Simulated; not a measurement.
## Charge state +1 of Y_Mg in MgF2 (P4_2/mnm)

Aim: the structure, spin and electronic states of Y_Mg in MgF2 (P4_2/mnm) with charge +1. The model is a cell of 72 host atoms with 1 Mg taken out and 1 Y put in.

Program: an electronic-structure code. Level of theory: plane-wave PAW DFT, PBEsol; relaxation and single points of a defect supercell at fixed charge in a uniform background. Results are calculated unless marked as measured.

### Step 1. The starting structure

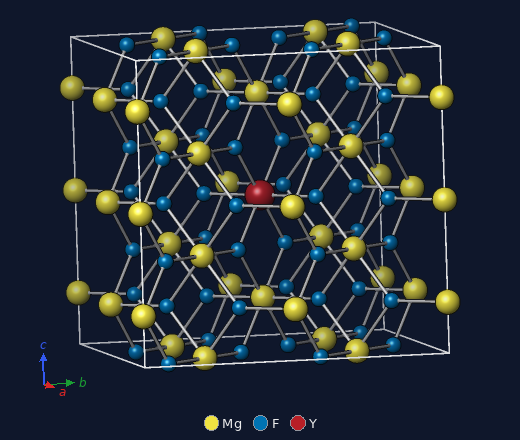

The starting structure, seen slightly off an axis (magnesium yellow, fluorine blue, yttrium red). Some periodic images of atoms are drawn too.

The cell holds 72 atoms: 23 Mg, 48 F and 1 Y. Its edges and angles: a = 9.279 Å, b = 9.279 Å, c = 9.191 Å, α = 90.0°, β = 90.0°, γ = 90.0°. It derives from MgF2 (space group P4_2/mnm). Nearest the centre at fractional (0.500, 0.500, 0.667): Y68 at 0.00 Å, F15 at 1.99 Å, F71 at 1.99 Å, F28 at 2.00 Å, F54 at 2.00 Å, F34 at 2.00 Å, F48 at 2.00 Å, Mg62 at 3.06 Å. The cell carries charge +1.

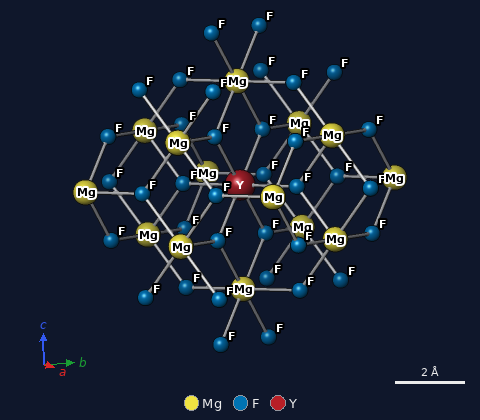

The atoms within 5 Å of the centre.

Structure file:

```xyz
72
Lattice="9.2787 0.0000 0.0000 0.0000 9.2787 0.0000 0.0000 0.0000 9.1909" Properties=species:S:1:pos:R:3 pbc="T T T"
Mg    2.3197    2.3197    1.5318
Mg    0.0000    0.0000    0.0000
F     3.2315    3.2315    0.0000
F     3.7276    0.9118    1.5318
F     1.4079    1.4079    0.0000
F     0.9118    3.7276    1.5318
Mg    2.3197    2.3197    4.5955
Mg    0.0000    0.0000    3.0636
F     3.2315    3.2315    3.0636
F     3.7276    0.9118    4.5955
F     1.4079    1.4079    3.0636
F     0.9118    3.7276    4.5955
Mg    2.3197    2.3197    7.6591
Mg    0.0000    0.0000    6.1273
F     3.2315    3.2315    6.1273
F     3.7276    0.9118    7.6591
F     1.4079    1.4079    6.1273
F     0.9118    3.7276    7.6591
Mg    2.3197    6.9591    1.5318
Mg    0.0000    4.6394    0.0000
F     3.2315    7.8709    0.0000
F     3.7276    5.5512    1.5318
F     1.4079    6.0472    0.0000
F     0.9118    8.3669    1.5318
Mg    2.3197    6.9591    4.5955
Mg    0.0000    4.6394    3.0636
F     3.2315    7.8709    3.0636
F     3.7276    5.5512    4.5955
F     1.4079    6.0472    3.0636
F     0.9118    8.3669    4.5955
Mg    2.3197    6.9591    7.6591
Mg    0.0000    4.6394    6.1273
F     3.2315    7.8709    6.1273
F     3.7276    5.5512    7.6591
F     1.4079    6.0472    6.1273
F     0.9118    8.3669    7.6591
Mg    6.9591    2.3197    1.5318
Mg    4.6394    0.0000    0.0000
F     7.8709    3.2315    0.0000
F     8.3669    0.9118    1.5318
F     6.0472    1.4079    0.0000
F     5.5512    3.7276    1.5318
Mg    6.9591    2.3197    4.5955
Mg    4.6394    0.0000    3.0636
F     7.8709    3.2315    3.0636
F     8.3669    0.9118    4.5955
F     6.0472    1.4079    3.0636
F     5.5512    3.7276    4.5955
Mg    6.9591    2.3197    7.6591
Mg    4.6394    0.0000    6.1273
F     7.8709    3.2315    6.1273
F     8.3669    0.9118    7.6591
F     6.0472    1.4079    6.1273
F     5.5512    3.7276    7.6591
Mg    6.9591    6.9591    1.5318
Mg    4.6394    4.6394    0.0000
F     7.8709    7.8709    0.0000
F     8.3669    5.5512    1.5318
F     6.0472    6.0472    0.0000
F     5.5512    8.3669    1.5318
Mg    6.9591    6.9591    4.5955
Mg    4.6394    4.6394    3.0636
F     7.8709    7.8709    3.0636
F     8.3669    5.5512    4.5955
F     6.0472    6.0472    3.0636
F     5.5512    8.3669    4.5955
Mg    6.9591    6.9591    7.6591
Y     4.6394    4.6394    6.1273
F     7.8709    7.8709    6.1273
F     8.3669    5.5512    7.6591
F     6.0472    6.0472    6.1273
F     5.5512    8.3669    7.6591
```

Screening for the image-charge correction: ε∞ = (2.03, 2.03, 2.06), ε0 = (5.73, 5.73, 4.84), from a response run on this crystal (DFPT, PBEsol) at that run's own cell.

The cell's shortest repeat is 9.2 Å.

### Step 2. Geometry, PBEsol

Each atom starts 0.05 Å or so off its site in a random direction: a symmetric start keeps its symmetry, and would miss off-centre moves and Jahn–Teller distortions. Forces are taken at one point at (¼, ¼, ¼). The cell holds 1 electron fewer than the neutral one, with a uniform background that keeps it neutral on the whole.

qp1.relax/input.yaml reads:

```yaml
crystal:
  lattice:
    - [4.63936861, 0.0, 0.0]
    - [0.0, 4.63936861, 0.0]
    - [0.0, 0.0, 3.06364118]
  atoms:
    - { symbol: Mg, position: [0.5, 0.5, 0.5] }
    - { symbol: Mg, position: [0.0, 0.0, 0.0] }
    - { symbol: F, position: [0.69653738, 0.69653738, 0.0] }
    - { symbol: F, position: [0.80346262, 0.19653738, 0.5] }
    - { symbol: F, position: [0.30346262, 0.30346262, 0.0] }
    - { symbol: F, position: [0.19653738, 0.80346262, 0.5] }
  supercell: [2, 2, 3]
  defects: [{ substitution: { at: 67, symbol: "Y" } }]
total_charge: 1
basis:
  ecutwfc: 420
  xc_grid: 2
hamiltonian:
  xc: pbesol
  pseudopotentials: { kind: paw, paw: { folder: soft_1 }, xc_functional: pbe }
kpoints:
  mp_grid: { grid: [1, 1, 1], shift: [0.25, 0.25, 0.25] }
scf:
  occupations: { method: fixed }
  max_iter: 60
output:
  forces: true
  charged_corrections: { epsilon: [2.03, 2.03, 2.06], static_epsilon: [5.73, 5.73, 4.84] }
relax:
  f_tol: 0.02
  max_steps: 80
  random_displacement: { amplitude: 0.05, seed: 4714 }
checkpoint:
  write: "../qp1.relax.run"
  compress: false
  write_wavefunctions: true
  write_every: 100000
```

On the command line:

```console
$ dft run input.yaml --threads 4 --pin off --max-ram 7536MiB --backend cpu --events-out ev --progress --plain --runs-dir out
```

Numbers of over 12 decimals in the logs are rounded to 6 here.

What it wrote:

```text
[... repeated set-up lines and file paths are left out, and long positions are rounded to six places ...]
Engine: dft, aarch64-unknown-linux-gnu
Pseudopotentials: kind: paw
Pseudopotential: Mg, paw, valence charge 10, recommended cutoff 420 eV (normal), soft_1/Mg.paw
Pseudopotential: F, paw, valence charge 7, recommended cutoff 420 eV (normal), soft_1/F.paw
Pseudopotential: Y, paw, valence charge 11, recommended cutoff 420 eV (normal), soft_1/Y.paw
Functional definition: PBEsol
  exchange = pbesol_x
  correlation = pbesol_c
Crystal: 72 atoms, lattice volume = 791.292 Å³
Basis set: ecut = 420 eV, 15483 PW (Γ), exchange–correlation on 128×128×128 points (8 copies of the dense FFT grid, shifted against one another)
Bands: 360, of which v1, the nominal top of the filled ones, is band 288 counted from 1 (287 counted from 0)
Symmetry: 1 space group operations
k-points: 1
Non-local potential: Mg, projectors of the file, l = 0: 3, l = 1: 2, l = 2: 1
Non-local potential: F, projectors of the file, l = 0: 2, l = 1: 2, l = 2: 1
Non-local potential: Y, projectors of the file, l = 0: 3, l = 1: 2, l = 2: 2, l = 3: 1
PAW form: soft (Blöchl's): semilocal exchange-correlation on the pseudo side does not see the compensation charge
PAW frozen core: Mg, regenerated for the run's functional, and the local potential with it (the file was generated under x = pbe(κ = 0.804, μ = 0.219515), c = pbe(β = 0.066725))
PAW frozen core: F, regenerated for the run's functional, and the local potential with it (the file was generated under x = pbe(κ = 0.804, μ = 0.219515), c = pbe(β = 0.066725))
PAW frozen core: Y, regenerated for the run's functional, and the local potential with it (the file was generated under x = pbe(κ = 0.804, μ = 0.219515), c = pbe(β = 0.066725))
PAW one-centre angular grid: Mg, 110 points (default); XC on 64 Gauss nodes
PAW one-centre angular grid: F, 110 points (default); XC on 64 Gauss nodes
PAW one-centre angular grid: Y, 590 points (default); XC on 64 Gauss nodes
Initial density: superposition of atomic densities (chi_scale 0.1, normalization cell, long waves kept (reshape's long-wave potential 0.19 eV rms))
Initial wavefunctions: pseudopotential atomic-orbital guess
Functional: x = pbesol(κ = 0.804, μ = 0.123457), c = pbesol(β = 0.046)
SCF iter   1: F=—  HF=-86345.790422 eV  |F-HF|=—  |Δ(HF+E_count)|=         —  Δρ=1.16e-1  dr2=7.52e1  ethr=3.10e-3  ⟨swp⟩=5.0  Hψ=1061  notcnv=0  defer=69
preconditioner: auto → Resta (q_TF=auto, 2.588 Å⁻¹)  ε∞=3.0  [insulator: Δε(μ)=4.557 eV  Ē_g=18.288 eV  n_scr=250 (ndim 8)  ℏωp=26.1 eV  f_vac=0.003  ε∞_Penn≈3.0]
SCF iter   2: F=—  HF=-86323.112970 eV  |F-HF|=—  |Δ(HF+E_count)|=    2.27e1  Δρ=4.90e-2  dr2=1.67e1  ethr=3.10e-3  ⟨swp⟩=3.0  Hψ=660  notcnv=0  defer=68
SCF iter   3: F=—  HF=-86319.671046 eV  |F-HF|=—  |Δ(HF+E_count)|=    3.44e0  Δρ=1.89e-2  dr2=2.95e0  ethr=2.91e-3  ⟨swp⟩=2.0  Hψ=567  notcnv=0  defer=65
SCF iter   4: F=—  HF=-86318.971185 eV  |F-HF|=—  |Δ(HF+E_count)|=   7.00e-1  Δρ=4.27e-3  dr2=1.79e-1  ethr=5.12e-4  ⟨swp⟩=3.0  Hψ=530  notcnv=0  defer=68
SCF iter   5: F=—  HF=-86318.979600 eV  |F-HF|=—  |Δ(HF+E_count)|=   8.41e-3  Δρ=1.50e-3  dr2=1.26e-2  ethr=3.11e-5  ⟨swp⟩=2.0  Hψ=566  notcnv=0  defer=70
SCF iter   6: F=—  HF=-86318.990730 eV  |F-HF|=—  |Δ(HF+E_count)|=   1.11e-2  Δρ=1.08e-3  dr2=4.96e-3  ethr=2.19e-6  ⟨swp⟩=2.0  Hψ=566  notcnv=0  defer=70
SCF iter   7: F=—  HF=-86318.991698 eV  |F-HF|=—  |Δ(HF+E_count)|=   9.68e-4  Δρ=1.58e-4  dr2=1.29e-4  ethr=8.61e-7  ⟨swp⟩=2.0  Hψ=557  notcnv=0  defer=70
SCF iter   8: F=—  HF=-86318.991882 eV  |F-HF|=—  |Δ(HF+E_count)|=   1.84e-4  Δρ=5.16e-5  dr2=1.32e-5  ethr=2.23e-8  ⟨swp⟩=2.0  Hψ=564  notcnv=0  defer=70
SCF iter   9: F=-86318.991891 eV  HF=-86318.991891 eV  |F-HF|=5.35e-7  |Δ(HF+E_count)|=   8.57e-6  Δρ=1.48e-5  dr2=1.25e-6  ethr=1.74e-9  ⟨swp⟩=4.0  Hψ=995  notcnv=0
SCF 1 converged in 9 iterations: F = -86318.991891 eV  dr2 = 1.25e-6
  greatest PAW one-centre occupation: 1.000 electrons in one spin orbital (limit 2), on the Mg atom at site 25 (counted from 0), in its partial waves of l = 0
relax step   1: F+E_penalty+E_count = -86318.99189125 eV  Δ(F+E_penalty+E_count) = +0.000e0 eV  max|allowed force component| = 2.932e0 eV/Å  Δτ_max = 0.0000 Å  (9 SCF iters, dr2 threshold 1.00e-5 eV, accepted)
[... the SCF cycles and remarks between the steps are left out from here to the last step ...]
relax step   2: F+E_penalty+E_count = -86321.09588323 eV  Δ(F+E_penalty+E_count) = -2.104e0 eV  max|allowed force component| = 1.184e0 eV/Å  Δτ_max = 0.1320 Å  (6 SCF iters, dr2 threshold 1.00e-4 eV, accepted)
relax step   3: F+E_penalty+E_count = -86320.73856315 eV  Δ(F+E_penalty+E_count) = +3.573e-1 eV  max|allowed force component| = 4.487e0 eV/Å  Δτ_max = 0.1875 Å  (7 SCF iters, dr2 threshold 8.77e-5 eV, rejected (line search))
relax step   4: F+E_penalty+E_count = -86321.69521657 eV  Δ(F+E_penalty+E_count) = -5.993e-1 eV  max|allowed force component| = 1.254e-1 eV/Å  Δτ_max = 0.0843 Å  (8 SCF iters, accepted)
relax step   5: F+E_penalty+E_count = -86321.69697521 eV  Δ(F+E_penalty+E_count) = -1.759e-3 eV  max|allowed force component| = 7.772e-3 eV/Å  Δτ_max = 0.0078 Å  (5 SCF iters, dr2 threshold 9.83e-7 eV, accepted)
iter 1 solved again at ethr=4.51e-11 eV; its pass at ethr=3.10e-3 eV (dr2=2.60e-7 eV) is discarded
SCF iter   1: F=—  HF=-86321.696745 eV  |F-HF|=—  |Δ(HF+E_count)|=         —  Δρ=7.97e-6  dr2=2.61e-7  ethr=4.51e-11  ⟨swp⟩=1.0  Hψ=874  notcnv=0  defer=68
SCF iter   2: F=—  HF=-86321.696975 eV  |F-HF|=—  |Δ(HF+E_count)|=   2.31e-4  Δρ=3.37e-6  dr2=5.81e-8  ethr=1.74e-11  ⟨swp⟩=3.0  Hψ=1223  notcnv=0
SCF iter   3: F=-86321.696975 eV  HF=-86321.696975 eV  |F-HF|=7.47e-9  |Δ(HF+E_count)|=   2.59e-8  Δρ=1.65e-6  dr2=1.57e-8  ethr=1.01e-11  ⟨swp⟩=2.0  Hψ=1197  notcnv=0
SCF 6 converged in 3 iterations: F = -86321.696975 eV  dr2 = 1.57e-8
relax step   6: F+E_penalty+E_count = -86321.69697529 eV  Δ(F+E_penalty+E_count) = -7.814e-8 eV  max|allowed force component| = 7.872e-3 eV/Å  Δτ_max = 0.0000 Å  (3 SCF iters, accepted)
NSCF: frozen V_eff on 1 k-points
the band table was solved once a step of the walk had ended and its energy, with any forces and stress, was formed, with the checks that follow a solve (1507 applications of the Hamiltonian). They found nothing against the state; [...]
SCF converged after 3 iterations
Free energy (F): -86321.696975 eV
Harris-Foulkes:  -86321.696975 eV  (|F-HF|=7.47e-9)
Internal energy: -86321.696975 eV  (E = F + TS)
E sigma→0 (E₀):  -86321.696975 eV
Fermi energy:    2.445681 eV
--- Per-component energies (eV) ---
  E_band       = -9555.550778
  E_kinetic    = 11492.008100
  E_local      = -65170.181224  (includes V_loc(G=0)·N_el)
  E_nonlocal   = 8718.397783
  E_hartree    = 22819.911923
  E_xc         = -4454.364958
  E_vxc        = -5729.327437  (∫ρ·V_xc dr)
  E_paw        = -18947.050220  (= ΣΔE_a)
  E_vpaw       = -4506.303672  (= ΣTr[D̂ρ^β])
  E_aug_tail   = 0.029641  (compensation charges beyond the density's cutoff)
  E_ewald      = -40783.987874
  E_core_change = 3.539854  (= ΣΔE_core)
  E_smearing   = -0.000000  (= −TS)
  E_closure    = 0.000000  (closes the sum)
  E_deformation_potential = 13.197394  (in the stress; not in F)
  Σ components = -86321.696975   (vs F -86321.696975, Δ=0.00e0)
--- Forces (eV/Å), atoms counted from 1 ---
  atom   1  Mg    -0.00158257    -0.00152157     0.00012857
  atom   2  Mg    -0.00008346     0.00010098     0.00045158
  [... 12 atoms left out ...]
  atom  15  F      0.00005267     0.00110331    -0.00016588
  [... 12 atoms left out ...]
  atom  28  F      0.00156406    -0.00197003    -0.00019166
  [... 5 atoms left out ...]
  atom  34  F      0.00170851    -0.00196619     0.00095730
  atom  35  F     -0.00086032     0.00012601    -0.00021843
  [... 12 atoms left out ...]
  atom  48  F     -0.00211621     0.00262694     0.00002976
  [... 5 atoms left out ...]
  atom  54  F     -0.00233857     0.00254312     0.00023028
  [... 1 atom left out ...]
  atom  56  Mg    -0.00065338     0.00037383     0.00764322
  [... 5 atoms left out ...]
  atom  62  Mg    -0.00039178     0.00008784    -0.00787166
  [... 5 atoms left out ...]
  atom  68  Y      0.00290711    -0.00236720    -0.00032042
  [... 2 atoms left out ...]
  atom  71  F     -0.00123088     0.00023096     0.00007654
  [... 1 atom left out ...]
  max |Σ_I F_I| component: 8.54e-5 eV/Å
--- Charged-cell corrections in eV (Makov–Payne, q = +1.000 e, ε = [5.730, 5.730, 4.840]) ---
  F (periodic)     = -86321.696975  (uncorrected; the corrections below are reported, never added to it)
  E_corr1          = +0.406973  (monopole, q²α_M/2ε̄L, of the cell on which ε is isotropic)
  F Makov-Payne    = -86321.290003  (F + E_corr1; no measured alignment; for a localised charge, not one spread in a band: unchecked)
  no potential alignment in this run, which stands beside a crystal: run the host's input off dft write-host-input, and read the two finished runs by dft place-levels (neither reads a slab, a wire or a sheet, whose cell leaves a vacuum)
--- Band table (eV) ---
  k-point 0: bands = ["-68.0727", "-68.0702", "-67.9288", "-67.9279", [... 352 left out ...] "18.0291", "18.0613", "18.0699", "18.0992"]
--- Relaxed structure (6 steps of the walk, 5 accepted, 0 SCFs on fresh bases) ---
  F+E_penalty+E_count = -86321.69697529 eV   max|allowed force component| = 7.872e-3 eV/Å
  atoms:
    - { symbol: Mg, position: [0.251021, 0.251126, 0.166425] }
    - { symbol: Mg, position: [-5.634412037961222e-5, 0.000153, 0.002092] }
    [... 12 atoms left out ...]
    - { symbol: F, position: [0.338041, 0.338112, 0.666433] }
    [... 12 atoms left out ...]
    - { symbol: F, position: [0.397624, 0.602546, 0.483694] }
    [... 5 atoms left out ...]
    - { symbol: F, position: [0.397625, 0.602542, 0.849147] }
    - { symbol: F, position: [0.159700, 0.646963, 0.666427] }
    [... 12 atoms left out ...]
    - { symbol: F, position: [0.601999, 0.398000, 0.484387] }
    [... 5 atoms left out ...]
    - { symbol: F, position: [0.602016, 0.398007, 0.848448] }
    [... 1 atom left out ...]
    - { symbol: Mg, position: [0.500054, 0.500049, 0.009831] }
    [... 5 atoms left out ...]
    - { symbol: Mg, position: [0.500035, 0.500058, 0.323011] }
    [... 5 atoms left out ...]
    - { symbol: Y, position: [0.499383, 0.500686, 0.666422] }
    [... 2 atoms left out ...]
    - { symbol: F, position: [0.662030, 0.661961, 0.666426] }
    [... 1 atom left out ...]
```

Elapsed: 76 s, on 4 threads of Arm Neoverse V2, shared host; peak memory 1.8 GiB.

The steps of the relaxation:

| step | energy less that of the first step (eV) | largest force component (eV/Å) |
| --- | --- | --- |
| 1 | 0.0000 | 2.9315 |
| 2 | -2.1040 | 1.1843 |
| 3 | -1.7467 | 4.4874 |
| 4 | -2.7033 | 0.1254 |
| 5 | -2.7051 | 0.0078 |
| 6 | -2.7051 | 0.0079 |

Relaxation step 3 was tried and not accepted.

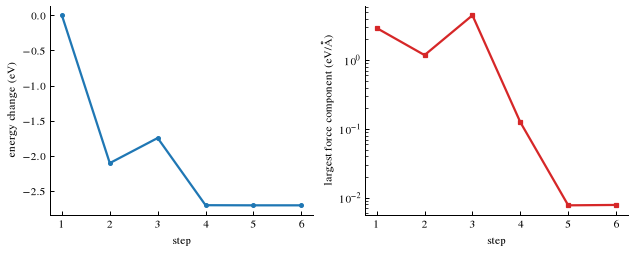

Energy and largest force along the relaxation.

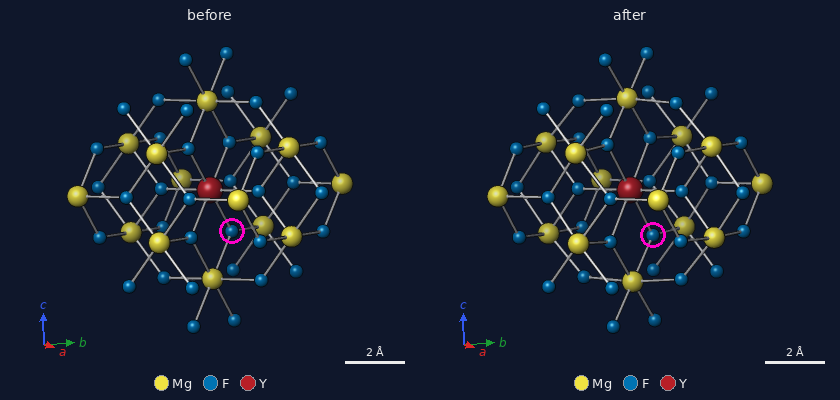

Before and after: the atoms that start within 5 Å of the centre. F28, which moves most, is ringed if it is among them.

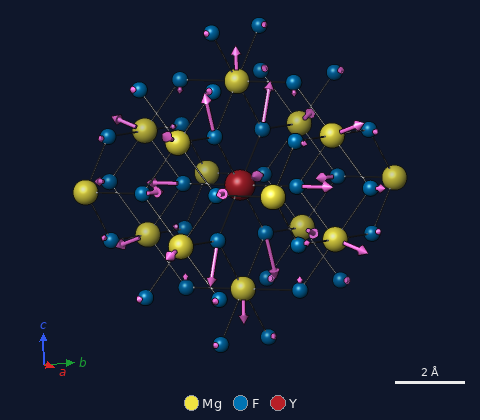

Displacements in the relaxation from the typed sites near the centre, exaggerated, the mean shift taken out; the longest in the cell stands for 0.16 Å.

The atoms that moved most (Å, from the sites as typed, ahead of the random displacement, the mean shift of all atoms taken out):

| atom | dx | dy | dz | length |
| --- | --- | --- | --- | --- |
| F28 | -0.038 | 0.038 | -0.148 | 0.157 |
| F34 | -0.038 | 0.038 | 0.148 | 0.157 |
| F48 | 0.035 | -0.036 | -0.141 | 0.150 |
| F54 | 0.035 | -0.036 | 0.141 | 0.150 |
| F15 | -0.094 | -0.095 | 0.000 | 0.134 |
| F71 | 0.096 | 0.094 | 0.000 | 0.134 |
| Mg13 | -0.075 | -0.076 | 0.037 | 0.113 |
| Mg67 | 0.076 | 0.075 | 0.037 | 0.113 |

The largest force component ends at 0.0079 eV/Å, within the tolerance of 0.02 eV/Å. The energy fell by 2.71 eV, counted from the randomly displaced start.

Neighbours of Y68 at the end:

| atom | distance (Å) |
| --- | --- |
| F15 | 2.125 |
| F71 | 2.125 |
| F34 | 2.146 |
| F28 | 2.146 |
| F54 | 2.148 |
| F48 | 2.148 |
| Mg56 | 3.156 |
| Mg62 | 3.156 |

(Continued in part 2 of 2.)

[Logs are printed without paths, hosts, clocks, repeated set-up lines and the standing remarks that a program may print on its own settings, such as how far it seeks lower states.]

[Hosts, paths, dates, database ids (printed as entryN), source tags and the programs' standing remarks are cut or masked in the printed files.]

[A defect's name tells the site on which it was built; relaxed atoms can leave that site.]

[For some hosts the program warned that the k-mesh of the response run may be too coarse for force constants and the static dielectric constant; such warnings are not shown here.]
